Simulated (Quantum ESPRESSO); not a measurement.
# BaFeO3: magnetism against uniaxial strain

Aim: follow moments and order energies of BaFeO3 with uniaxial strain.

Program: Quantum ESPRESSO 7.5. Level of theory: PBE; plane waves with GBRV 1.5 PBE potentials, no spin-orbit coupling. Results are calculated unless marked as measured.

The database entry behind the starting cell differs from later determinations by our own check (an axis about 1.3 % long against later determinations), so it need not match the best structure at ambient conditions.

## 1. Set-up

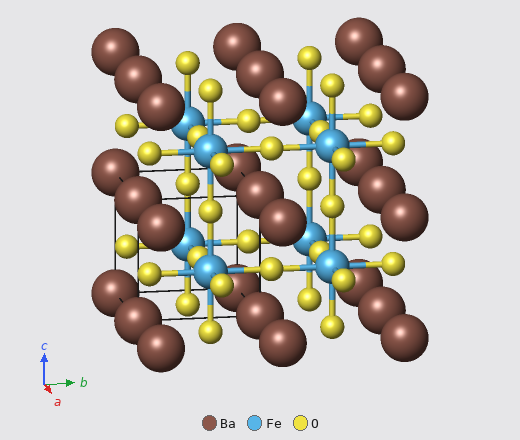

Start, viewed slightly off an axis; barium brown, iron blue, oxygen yellow. 2×2×2 cells are drawn. Some periodic images of atoms are drawn too.

Coordinates:

```cif
data_structure
_symmetry_space_group_name_H-M 'Pm-3m'
_symmetry_Int_Tables_number 221
_cell_length_a 4.0200
_cell_length_b 4.0200
_cell_length_c 4.0200
_cell_angle_alpha 90.000
_cell_angle_beta 90.000
_cell_angle_gamma 90.000
_cell_volume 64.96
loop_
_atom_site_label
_atom_site_type_symbol
_atom_site_symmetry_multiplicity
_atom_site_Wyckoff_symbol
_atom_site_fract_x
_atom_site_fract_y
_atom_site_fract_z
_atom_site_occupancy
Ba1 Ba 1 a 0.00000 0.00000 0.00000 1
Fe1 Fe 1 b 0.50000 0.50000 0.50000 1
O1 O 3 c 0.50000 0.50000 0.00000 1
```

The cell comes from the Crystallography Open Database.

## 2. Factor along z 0.94, ferro +

Lengths along Cartesian z scale by the factor. Atoms keep their fractional places. Seeded atoms are those given a starting moment.

File pw.in:

```
&CONTROL
  calculation = 'scf'
  prefix = 'pwscf'
  outdir = './tmp'
  pseudo_dir = './pseudo'
  disk_io = 'nowf'
  tprnfor = .true.
  tstress = .true.
/
&SYSTEM
  ibrav = 0
  nat = 5
  ntyp = 3
  ecutwfc = 40
  ecutrho = 280
  nbnd = 33
  occupations = 'smearing'
  smearing = 'fd'
  degauss = 0.00367493
  nspin = 2
  starting_magnetization(1) = 0
  starting_magnetization(2) = 0.25
  starting_magnetization(3) = 0
/
&ELECTRONS
  conv_thr = 1d-08
  electron_maxstep = 150
  mixing_beta = 0.3
/
ATOMIC_SPECIES
Ba    137.3270 ba_pbe_v1.uspp.F.UPF
Fe     55.8450 fe_pbe_v1.5.uspp.F.UPF
O      15.9990 o_pbe_v1.2.uspp.F.UPF
CELL_PARAMETERS bohr
   7.5966990210    0.0000000000    0.0000000000
   0.0000000000    7.5966990210    0.0000000000
   0.0000000000    0.0000000000    7.1408970797
ATOMIC_POSITIONS crystal
Ba      0.0000000000    0.0000000000    0.0000000000
Fe      0.5000000000    0.5000000000    0.5000000000
O       0.5000000000    0.5000000000    0.0000000000
O       0.0000000000    0.5000000000    0.5000000000
O       0.5000000000    0.0000000000    0.5000000000
K_POINTS automatic
6 6 6 0 0 0
```

Launch:

```
OMP_NUM_THREADS=1 mpirun -n 2 pw.x -nk 2 -in pw.in > pw.out
```

Log:

```text
Program PWSCF v.7.5 starts

     Message from routine setup:
     using ibrav=0 with symmetry is DISCOURAGED, use correct ibrav instead

     K-points division:     npool     =       2
     Subspace diagonalization in iterative solution of the eigenvalue problem:

     bravais-lattice index     =            0
     lattice parameter (alat)  =       7.5967  a.u.
     unit-cell volume          =     412.1000 (a.u.)^3
     number of atoms/cell      =            5
     number of atomic types    =            3
     number of electrons       =        44.00
     number of Kohn-Sham states=           33
     kinetic-energy cutoff     =      40.0000  Ry
     charge density cutoff     =     280.0000  Ry
     scf convergence threshold =      1.0E-08
     mixing beta               =       0.3000
     number of iterations used =            8  plain     mixing
     Exchange-correlation= SLA  PW   PBE  PBE
                           (   1   4   3   4   0   0   0)

     celldm(1)=   7.596699  celldm(2)=   0.000000  celldm(3)=   0.000000
     celldm(4)=   0.000000  celldm(5)=   0.000000  celldm(6)=   0.000000

     crystal axes: (cart. coord. in units of alat)
               a(1) = (   1.000000   0.000000   0.000000 )
               a(2) = (   0.000000   1.000000   0.000000 )
               a(3) = (   0.000000   0.000000   0.940000 )

     reciprocal axes: (cart. coord. in units 2 pi/alat)
               b(1) = (  1.000000  0.000000  0.000000 )
               b(2) = (  0.000000  1.000000  0.000000 )
               b(3) = (  0.000000  0.000000  1.063830 )

     PseudoPot. # 1 for Ba read from file:
     ba_pbe_v1.uspp.F.UPF
     Pseudo is Ultrasoft + core correction, Zval = 10.0

     PseudoPot. # 2 for Fe read from file:
     fe_pbe_v1.5.uspp.F.UPF
     Pseudo is Ultrasoft + core correction, Zval = 16.0

     PseudoPot. # 3 for O  read from file:
     o_pbe_v1.2.uspp.F.UPF
     Pseudo is Ultrasoft + core correction, Zval =  6.0

     atomic species   valence    mass     pseudopotential
     Ba               10.00   137.32700     Ba( 1.00)
     Fe               16.00    55.84500     Fe( 1.00)
     O                 6.00    15.99900     O ( 1.00)

     Starting magnetic structure
     atomic species   magnetization
     Ba              0.000
     Fe              0.250
     O               0.000

     16 Sym. Ops., with inversion, found

   Cartesian axes

     site n.     atom                  positions (alat units)
         1        Ba     tau(   1) = (   0.0000000   0.0000000   0.0000000  )
         2        Fe     tau(   2) = (   0.5000000   0.5000000   0.4700000  )
         3        O      tau(   3) = (   0.5000000   0.5000000   0.0000000  )
         4        O      tau(   4) = (   0.0000000   0.5000000   0.4700000  )
         5        O      tau(   5) = (   0.5000000   0.0000000   0.4700000  )

     number of k points=    40  Fermi-Dirac smearing, width (Ry)=  0.0037
                       cart. coord. in units 2pi/alat
        k(    1) = (   0.0000000   0.0000000   0.0000000), wk =   0.0046296
        k(    2) = (   0.0000000   0.0000000   0.1773050), wk =   0.0092593
        k(    3) = (   0.0000000   0.0000000   0.3546099), wk =   0.0092593
        k(    4) = (   0.0000000   0.0000000  -0.5319149), wk =   0.0046296
        k(    5) = (   0.0000000   0.1666667   0.0000000), wk =   0.0185185
        [... 35 further k-points ...]

     Dense  grid:    32583 G-vectors     FFT dimensions: (  45,  45,  40)

     Smooth grid:    14041 G-vectors     FFT dimensions: (  32,  32,  30)

     Check: negative core charge=   -0.000020
     Generating pointlists ...
     new r_m :   0.2831 (alat units)  2.1504 (a.u.) for type    1
     new r_m :   0.1939 (alat units)  1.4728 (a.u.) for type    2
     new r_m :   0.1939 (alat units)  1.4728 (a.u.) for type    3

     Initial potential from superposition of free atoms

     starting charge      42.9850, renormalised to      44.0000

     negative rho (up, down):  4.820E-02 4.822E-02
     Starting wfcs are   38 randomized atomic wfcs

     Self-consistent Calculation

     iteration #  1     ecut=    40.00 Ry     beta= 0.30
     Davidson diagonalization with overlap
     ethr =  1.00E-02,  avg # of iterations =  5.5

     negative rho (up, down):  4.657E-02 4.660E-02

     total energy              =    -417.39671012 Ry
     estimated scf accuracy    <       1.25429029 Ry

     total magnetization       =     4.00 Bohr mag/cell
     absolute magnetization    =     4.07 Bohr mag/cell

     iteration #  2     ecut=    40.00 Ry     beta= 0.30
     Davidson diagonalization with overlap
     ethr =  2.85E-03,  avg # of iterations =  2.0

     negative rho (up, down):  4.619E-02 4.619E-02

     total energy              =    -417.12977314 Ry
     estimated scf accuracy    <       6.43059498 Ry

     total magnetization       =     1.94 Bohr mag/cell
     absolute magnetization    =     1.95 Bohr mag/cell

     [... further iterations left out ...]

     iteration # 13     ecut=    40.00 Ry     beta= 0.30
     Davidson diagonalization with overlap
     ethr =  1.00E-09,  avg # of iterations =  1.6

     negative rho (up, down):  4.304E-02 4.289E-02

     total energy              =    -417.78123755 Ry
     estimated scf accuracy    <       0.00000002 Ry

     total magnetization       =     3.82 Bohr mag/cell
     absolute magnetization    =     3.88 Bohr mag/cell

     iteration # 14     ecut=    40.00 Ry     beta= 0.30
     Davidson diagonalization with overlap
     ethr =  4.93E-11,  avg # of iterations =  2.0

     negative rho (up, down):  4.304E-02 4.288E-02

     Magnetic moment per site  (integrated on atomic sphere of radius R)
     atom   1 (R=0.283)  charge=  6.7065  magn=  0.0146
     atom   2 (R=0.194)  charge= 12.7677  magn=  2.8828
     atom   3 (R=0.194)  charge=  5.2002  magn=  0.2031
     atom   4 (R=0.194)  charge=  5.1622  magn=  0.1708
     atom   5 (R=0.194)  charge=  5.1622  magn=  0.1708

     End of self-consistent calculation

     [... lines left out ...]
     the Fermi energy is    11.1756 ev

!    total energy              =    -417.78123757 Ry
     estimated scf accuracy    <          5.8E-10 Ry
     smearing contrib. (-TS)   =      -0.00051702 Ry
     internal energy E=F+TS    =    -417.78072055 Ry

     The total energy is F=E-TS. E is the sum of the following terms:
     one-electron contribution =    -202.73151578 Ry
     hartree contribution      =     127.54467931 Ry
     xc contribution           =     -78.95032214 Ry
     ewald contribution        =    -263.64356195 Ry

     total magnetization       =     3.82 Bohr mag/cell
     absolute magnetization    =     3.88 Bohr mag/cell

     convergence has been achieved in  14 iterations

     negative rho (up, down):  4.304E-02 4.288E-02

     Forces acting on atoms (cartesian axes, Ry/au):

     atom    1 type  1   force =     0.00000000    0.00000000    0.00000000
     atom    2 type  2   force =     0.00000000    0.00000000    0.00000000
     atom    3 type  3   force =     0.00000000    0.00000000    0.00000000
     atom    4 type  3   force =     0.00000000    0.00000000    0.00000000
     atom    5 type  3   force =     0.00000000    0.00000000    0.00000000

     Total force =     0.000000     Total SCF correction =     0.000000

     Computing stress (Cartesian axis) and pressure

     negative rho (up, down):  4.304E-02 4.288E-02
          total   stress  (Ry/bohr**3)                   (kbar)     P=       43.29
   0.00011287   0.00000000   0.00000000           16.60        0.00        0.00
   0.00000000   0.00011287   0.00000000            0.00       16.60        0.00
   0.00000000   0.00000000   0.00065718            0.00        0.00       96.68

=------------------------------------------------------------------------------=
   JOB DONE.
=------------------------------------------------------------------------------=
```

The job ended after 90 s (2 MPI ranks of Arm Neoverse N1, shared host; peak memory 0.44 GiB; 3 min of CPU time).

Spin moment in the atom's sphere by atom:

```tsv
atom	spin moment in the atom's sphere (μB)
Ba1	0.01
Fe2	2.88
O3	0.20
O4	0.17
O5	0.17
```

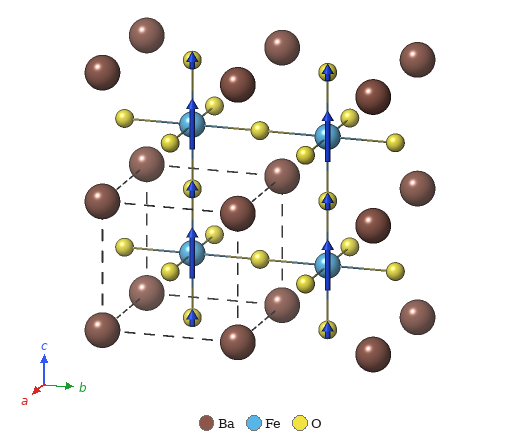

Spin moment in the atom's sphere as arrows, the longest 2.88 μB. Up and down stand for the sign. Arrows give size and sign along the axis of quantisation, drawn up and down the page. Each arrow also spans its atom, so small moments look longer than they are. 1×2×2 cells are drawn. Some periodic images of atoms are drawn too.

Read from the output:

- smearing term TS: 0.007034 eV
- pressure: 4.330 GPa
- magnetization: 3.821 μB
- absolute magnetization: 3.882 μB
- final state: ferromagnetic

## 3. Factor along z 0.94, no spin polarisation

pw.in, as its differences from that of step 2:

```diff
@@ -15,3 +15,3 @@
   ecutrho = 280
-  nbnd = 33
+  nbnd = 31
   occupations = 'smearing'
@@ -19,6 +19,2 @@
   degauss = 0.00367493
-  nspin = 2
-  starting_magnetization(1) = 0
-  starting_magnetization(2) = 0.25
-  starting_magnetization(3) = 0
 /
```

Log:

```text
     [... lines left out ...]
Program PWSCF v.7.5 starts
     [... lines left out ...]
     number of atoms/cell      =            5
     [... lines left out ...]
     number of electrons       =        44.00
     number of Kohn-Sham states=           31
     kinetic-energy cutoff     =      40.0000  Ry
     charge density cutoff     =     280.0000  Ry
     scf convergence threshold =      1.0E-08
     [... lines left out ...]
     16 Sym. Ops., with inversion, found
     [... lines left out ...]
     number of k points=    40  Fermi-Dirac smearing, width (Ry)=  0.0037
     [... lines left out ...]
     iteration # 13     ecut=    40.00 Ry     beta= 0.30
     [... lines left out ...]
     the Fermi energy is    11.1866 ev
!    total energy              =    -417.70428687 Ry
     estimated scf accuracy    <          8.9E-10 Ry
     smearing contrib. (-TS)   =      -0.00565209 Ry
     [... lines left out ...]
     convergence has been achieved in  13 iterations
     [... lines left out ...]
     Total force =     0.000000     Total SCF correction =     0.000000
     [... lines left out ...]
          total   stress  (Ry/bohr**3)                   (kbar)     P=      -27.97
     [... lines left out ...]
```

Elapsed: 43 s, on 2 MPI ranks; peak memory 0.39 GiB.

Numbers from this step:

- smearing term TS: 0.07690 eV
- pressure: -2.796 GPa
- final state: non-magnetic (no spin polarisation)

## 4. Factor along z 1.06, ferro +

pw.in, as its differences from that of step 3:

```diff
@@ -15,3 +15,3 @@
   ecutrho = 280
-  nbnd = 31
+  nbnd = 33
   occupations = 'smearing'
@@ -19,2 +19,6 @@
   degauss = 0.00367493
+  nspin = 2
+  starting_magnetization(1) = 0
+  starting_magnetization(2) = 0.25
+  starting_magnetization(3) = 0
 /
@@ -32,3 +36,3 @@
    0.0000000000    7.5966990210    0.0000000000
-   0.0000000000    0.0000000000    7.1408970797
+   0.0000000000    0.0000000000    8.0525009623
 ATOMIC_POSITIONS crystal
```

Log:

```text
     [... lines left out ...]
Program PWSCF v.7.5 starts
     [... lines left out ...]
     number of atoms/cell      =            5
     [... lines left out ...]
     number of electrons       =        44.00
     number of Kohn-Sham states=           33
     kinetic-energy cutoff     =      40.0000  Ry
     charge density cutoff     =     280.0000  Ry
     scf convergence threshold =      1.0E-08
     [... lines left out ...]
     16 Sym. Ops., with inversion, found
     [... lines left out ...]
     number of k points=    40  Fermi-Dirac smearing, width (Ry)=  0.0037
     [... lines left out ...]
     iteration # 15     ecut=    40.00 Ry     beta= 0.30
     [... lines left out ...]
     Magnetic moment per site  (integrated on atomic sphere of radius R)
     atom   1 (R=0.292)  charge=  6.8655  magn=  0.0088
     atom   2 (R=0.206)  charge= 13.0422  magn=  3.1325
     atom   3 (R=0.206)  charge=  5.3756  magn=  0.1430
     atom   4 (R=0.206)  charge=  5.4008  magn=  0.2017
     atom   5 (R=0.206)  charge=  5.4008  magn=  0.2017
     [... lines left out ...]
     the Fermi energy is     9.1571 ev
!    total energy              =    -417.76833724 Ry
     estimated scf accuracy    <          2.4E-09 Ry
     smearing contrib. (-TS)   =      -0.00084709 Ry
     [... lines left out ...]
     total magnetization       =     4.01 Bohr mag/cell
     absolute magnetization    =     4.09 Bohr mag/cell
     convergence has been achieved in  15 iterations
     [... lines left out ...]
     Total force =     0.000000     Total SCF correction =     0.000000
     [... lines left out ...]
          total   stress  (Ry/bohr**3)                   (kbar)     P=     -100.51
     [... lines left out ...]
```

Run time: 1.9 min. Hardware: 2 MPI ranks; peak memory 0.47 GiB; 3.7 min of CPU time.

Numbers from this step:

```
smearing term TS       : 0.01153 eV
pressure               : -10.05 GPa
magnetization          : 4.009 μB
absolute magnetization : 4.088 μB
final state            : ferromagnetic
largest moment         : 3.132 μB
```

## 5. Trends

The runs not shown differ from these in the moved quantity alone.

States, by row:

```tsv
c axis	ferro +	no spin polarisation
0.94	ferromagnetic	non-magnetic
0.97	ferromagnetic	non-magnetic
1	ferromagnetic	non-magnetic
1.03	ferromagnetic	non-magnetic
1.06	ferromagnetic	non-magnetic
```

Table of largest site moment, ferro + by c axis:

```tsv
c axis (factor)	largest site moment, ferro + (μB)
0.9400	2.88
0.9700	2.96
1.0000	3.04
1.0300	3.10
1.0600	3.13
```

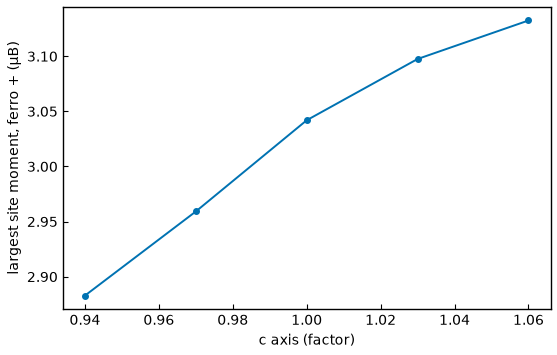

Largest site moment, ferro +, plotted against c axis.

Energy less that of the parallel start, no spin polarisation against c axis:

```tsv
c axis (factor)	energy less that of the parallel start, no spin polarisation (meV a seeded atom)
0.9400	1047
0.9700	1163
1.0000	1249
1.0300	1310
1.0600	1349
```

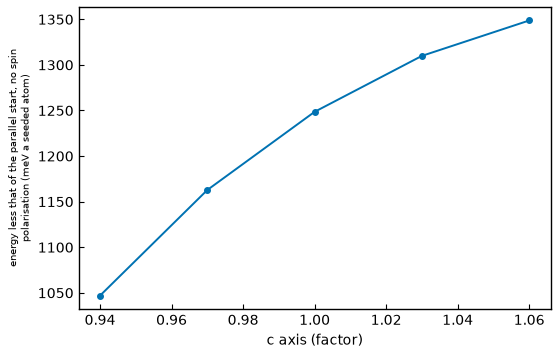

Energy less that of the parallel start, no spin polarisation, plotted against c axis.

The energy over the lowest by c axis; values in meV an atom:

```tsv
c axis (factor)	ferro +	no spin polarisation
0.9400	12.7	222
0.9700	0	233
1.0000	4.72	254
1.0300	21.6	284
1.0600	47.8	318
```

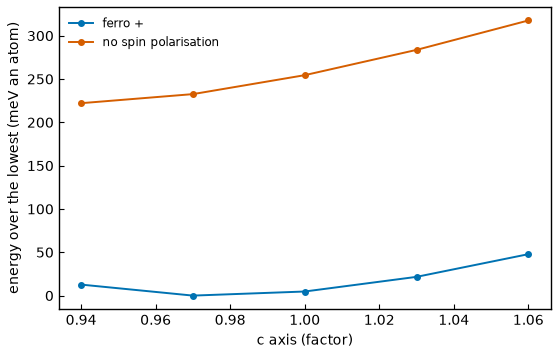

Energy over the lowest against c axis.

## 6. Results

- moment, parallel start: 2.88 to 3.13 μB
- states met from these starts: ferromagnetic

What this shows: The moment of the parallel start goes from 2.88 μB at 0.94 to 3.13 μB at 1.06. The net moment of the cell goes from 3.82 to 4.01 μB. The radius of the spheres follows the nearest distance, so part of the change of the site moments is the spheres'. Only a parallel start was run beside the spinless one, so opposed or spiral orders, which may lie lower, are not probed. No Hubbard term acts here. In such compounds local and semilocal functionals without one often delocalise the d electrons, and can shrink or lose moments and miss the size, sign and order of the couplings.

[Logs and program files are shortened in this print: banners, set-up blocks, solver, clock and traceback lines can be left out without a mark of their own.]

[Logs are printed without paths, hosts, clocks, repeated set-up lines and the standing remarks that a program may print on its own settings, such as how far it seeks lower states.]

[Hosts, paths, dates, database ids (printed as entryN), source tags and the programs' standing remarks are cut or masked in the printed files.]

[Where a cell is said to come from a database of computed structures, the database is the Materials Project.]
